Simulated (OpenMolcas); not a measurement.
# Run report: Mn⁴⁺, multiconfigurational calculation

Mn⁴⁺, among 6 point charges of −1.2 e at 2.06 Å, trigonal antiprism (D3d), axial distortion 1.04, whose field is part of the energies. Computed at this level: state-averaged SS-CASPT2, IPEA shift 0.25, imaginary shift 0.1 hartree, closed shells 3s 3p correlated, active space 3 electrons in the shell 3d, basis ANO-RCC-VDZP, DKH2 scalar Hamiltonian, spin-orbit coupling by RASSI with atomic mean-field integrals (OpenMolcas).

Key numbers:

- outcome: converged
- energy of the lowest spin-free term: −1161.18611 hartree
- energy of the lowest spin-orbit level: −1161.18819 hartree
- CASPT2 correlation energy: −0.2275 hartree
- largest spread among components of a term: 37.3 cm⁻¹
- lowest reference weight: 0.960
- hardware: 1 CPU thread, shared host
- wall time: 3.1 s

Remarks:

To bear in mind: point charges lack covalency, field too small at true ligand charges.

The input:
```
&GATEWAY
Coord
1

Mn 0.0 0.0 0.0
Basis=ANO-RCC-VDZP
Group=XYZ
NoMove
AngMom=0.0 0.0 0.0
AMFI
XField
3 Angstrom 0
0.000000 1.726192 1.124216 -1.200000
1.494926 -0.863096 1.124216 -1.200000
1.494926 0.863096 -1.124216 -1.200000
&SEWARD
&RASSCF
FileOrb=start.orb
Symmetry=1
Spin=4
nActEl=3 0 0
Inactive=3 6
Ras2=5 0
CIRoot=10 10 1
SDav=10
CIMx=300
Iter=120 100
PrWF=0.3
OrbListing=Nothing
MaxOrb=0
>>> COPY $Project.JobIph JOB001
&RASSCF
FileOrb=start.orb
Symmetry=1
Spin=2
nActEl=3 0 0
Inactive=3 6
Ras2=5 0
CIRoot=40 40 1
SDav=40
CIMx=300
Iter=120 100
PrWF=0.3
OrbListing=Nothing
MaxOrb=0
>>> COPY $Project.JobIph JOB002
&RASSI
NrOfJobIphs=2 10 40
1 2 3 4 5 6 7 8 9 10
1 2 3 4 5 6 7 8 9 10 11 12 13 14 15 16 17 18 19 20 21 22 23 24 25 26 27
28 29 30 31 32 33 34 35 36 37 38 39 40
IphNames
JOB001
JOB002
EJob
SpinOrbit
DIPRint=1.0
SOCoupling=1000.0
Subsets=2
Property=9
'ANGMOM' 1 'ANGMOM' 2 'ANGMOM' 3 'MLTPL  1' 1 'MLTPL  1' 2 'MLTPL  1' 3
'AMFI' 1 'AMFI' 2 'AMFI' 3
SOProperty=3
'ANGMOM' 1 'ANGMOM' 2 'ANGMOM' 3
>>> COPY JOB001 $Project.JobIph
&CASPT2
Multistate=10 1 2 3 4 5 6 7 8 9 10
NoMult
Frozen=2 3
IPEA=0.25
Imaginary=0.1
MaxIter=60
WThr=0.0 0.3 0.05
PrWF=0.5
NoMix
>>> COPY JOB002 $Project.JobIph
&CASPT2
Multistate=40 1 2 3 4 5 6 7 8 9 10 11 12 13 14 15 16 17 18 19 20 21 22
23 24 25 26 27 28 29 30 31 32 33 34 35 36 37 38 39 40
NoMult
Frozen=2 3
IPEA=0.25
Imaginary=0.1
MaxIter=60
WThr=0.0 0.3 0.05
PrWF=0.5
NoMix
```

The file start.orb holds starting orbitals from an earlier step. A driver script formed the levels outside the program, from RASSI's spin-orbit matrix and the CASPT2 energies (for multi-state variants, the effective Hamiltonian), averaged over the components of each term or state. The log and the time are those of the CASPT2 step.

Log (extracts):
```
--- CASPT2 ---
Orbital specifications:
      -----------------------

      Symmetry species                           1   2
                                                ag  au
      Frozen orbitals                            2   3
      Inactive orbitals                          1   3
      Active orbitals                            5   0
      Secondary orbitals                         7  13
      Deleted orbitals                           0   0
      Number of basis functions                 15  19
Type of calculation                        SS-CASPT2
      Fock operator                              state-specific
      IPEA shift                                 0.25
      Real shift                                 0.00
      Imaginary shift                            0.10
      The input orbitals will be transformed to quasi-canonical
Reference energy:       -1160.9586260638
      E2 (Non-variational):      -0.2274321273
      Shift correction:          -0.0000522071
      E2 (Variational):          -0.2274843344
      Total energy:           -1161.1861103982
      Residual norm:              0.0000001410
      Reference weight:           0.96796
      Contributions to the CASPT2 correlation energy
      Active & Virtual Only:         -0.0115711249
      One Inactive Excited:          -0.0994604707
      Two Inactive Excited:          -0.1164005317
Reference energy:       -1160.9534182795
      E2 (Non-variational):      -0.2309792319
      Shift correction:          -0.0000558820
      E2 (Variational):          -0.2310351139
      Total energy:           -1161.1844533934
      Residual norm:              0.0000001956
      Reference weight:           0.96679
      Contributions to the CASPT2 correlation energy
      Active & Virtual Only:         -0.0119390753
      One Inactive Excited:          -0.1010611650
      Two Inactive Excited:          -0.1179789916
::    CASPT2 Root  1     Total energy:  -1161.18611040
::    CASPT2 Root  2     Total energy:  -1161.18445339
::    CASPT2 Root  3     Total energy:  -1161.18218905
::    CASPT2 Root  4     Total energy:  -1161.18225805
::    CASPT2 Root  5     Total energy:  -1161.17588352
::    CASPT2 Root  6     Total energy:  -1161.17584400
::    CASPT2 Root  7     Total energy:  -1161.17435887
::    CASPT2 Root  8     Total energy:  -1161.10577840
::    CASPT2 Root  9     Total energy:  -1161.10152315
::    CASPT2 Root 10     Total energy:  -1161.10142332
--- CASPT2 ---
Orbital specifications:
      -----------------------

      Symmetry species                           1   2
                                                ag  au
      Frozen orbitals                            2   3
      Inactive orbitals                          1   3
      Active orbitals                            5   0
      Secondary orbitals                         7  13
      Deleted orbitals                           0   0
      Number of basis functions                 15  19
Type of calculation                        SS-CASPT2
      Fock operator                              state-specific
      IPEA shift                                 0.25
      Real shift                                 0.00
      Imaginary shift                            0.10
      The input orbitals will be transformed to quasi-canonical
Reference energy:       -1160.8605744723
      E2 (Non-variational):      -0.2380569797
      Shift correction:          -0.0000616257
      E2 (Variational):          -0.2381186054
      Total energy:           -1161.0986930777
      Residual norm:              0.0000001069
      Reference weight:           0.96515
      Contributions to the CASPT2 correlation energy
      Active & Virtual Only:         -0.0137110780
      One Inactive Excited:          -0.1051486646
      Two Inactive Excited:          -0.1191972371
Reference energy:       -1160.8605744720
      E2 (Non-variational):      -0.2380357969
      Shift correction:          -0.0000615536
      E2 (Variational):          -0.2380973505
      Total energy:           -1161.0986718224
      Residual norm:              0.0000001056
      Reference weight:           0.96516
      Contributions to the CASPT2 correlation energy
      Active & Virtual Only:         -0.0136972032
      One Inactive Excited:          -0.1051269904
      Two Inactive Excited:          -0.1192116033
::    CASPT2 Root  1     Total energy:  -1161.09869308
::    CASPT2 Root  2     Total energy:  -1161.09867182
::    CASPT2 Root  3     Total energy:  -1161.09838613
::    CASPT2 Root  4     Total energy:  -1161.09839627
::    CASPT2 Root  5     Total energy:  -1161.09896380
::    CASPT2 Root  6     Total energy:  -1161.09818734
::    CASPT2 Root  7     Total energy:  -1161.09623495
::    CASPT2 Root  8     Total energy:  -1161.09547832
::    CASPT2 Root  9     Total energy:  -1161.09541927
::    CASPT2 Root 10     Total energy:  -1161.07017303
::    CASPT2 Root 11     Total energy:  -1161.07025695
::    CASPT2 Root 12     Total energy:  -1161.06869590
::    CASPT2 Root 13     Total energy:  -1161.06523637
::    CASPT2 Root 14     Total energy:  -1161.06526108
::    CASPT2 Root 15     Total energy:  -1161.06507804
::    CASPT2 Root 16     Total energy:  -1161.06355280
::    CASPT2 Root 17     Total energy:  -1161.06354791
::    CASPT2 Root 18     Total energy:  -1161.06147152
::    CASPT2 Root 19     Total energy:  -1161.06330579
::    CASPT2 Root 20     Total energy:  -1161.06328874
::    CASPT2 Root 21     Total energy:  -1161.06636303
::    CASPT2 Root 22     Total energy:  -1161.05820701
::    CASPT2 Root 23     Total energy:  -1161.05823890
::    CASPT2 Root 24     Total energy:  -1161.06476938
::    CASPT2 Root 25     Total energy:  -1161.06477601
::    CASPT2 Root 26     Total energy:  -1161.06411789
::    CASPT2 Root 27     Total energy:  -1161.06124756
::    CASPT2 Root 28     Total energy:  -1161.06128903
::    CASPT2 Root 29     Total energy:  -1160.98999086
::    CASPT2 Root 30     Total energy:  -1160.98886580
```

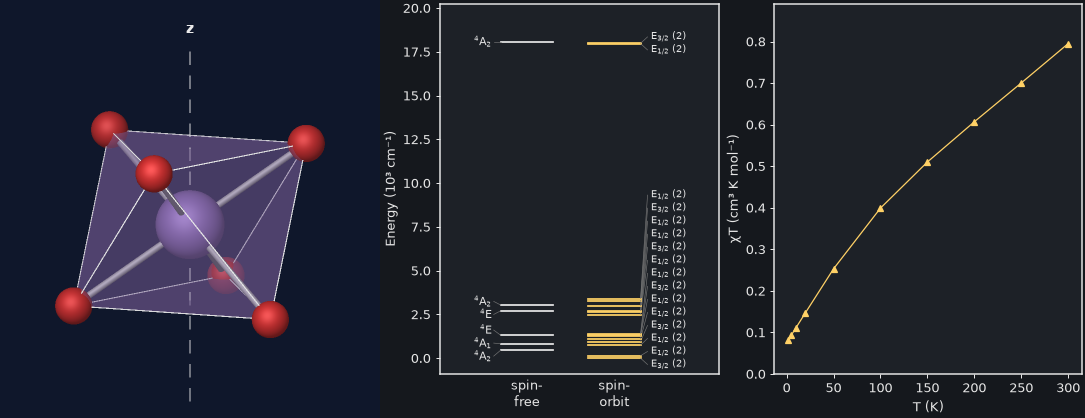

Fig. 1: Mn⁴⁺ (3d³) among 6 point charges of −1.2 e at 2.06 Å, arranged as: trigonal antiprism (D3d), axial distortion 1.04, with its levels and susceptibility. Labels give the representation in O, Td, D4 or D3 as the site allows (double group for half-integer spin) where it could be assigned and, in brackets, the degeneracy; spin-free states, where drawn, share the zero of the spin-orbit levels. Powder susceptibility by Van Vleck's formula. The ground level is E₃/₂, a Kramers doublet, 100 % from states of spin multiplicity 4. Its principal g values are 0.00, 0.00 and 1.55, easy-axis. The next level lies at 138 cm⁻¹ (E₁/₂). The lowest spin-free state is ⁴A₂, from the free-ion F term; of the same spin there follow at 364 cm⁻¹ (⁴A₁), 853 cm⁻¹ (⁴E) and 2,250 cm⁻¹ (⁴E) above it. χT is 0.0825 cm³ K mol⁻¹ at 2 K and 0.795 at 300 K, an effective moment of 2.52 μB.
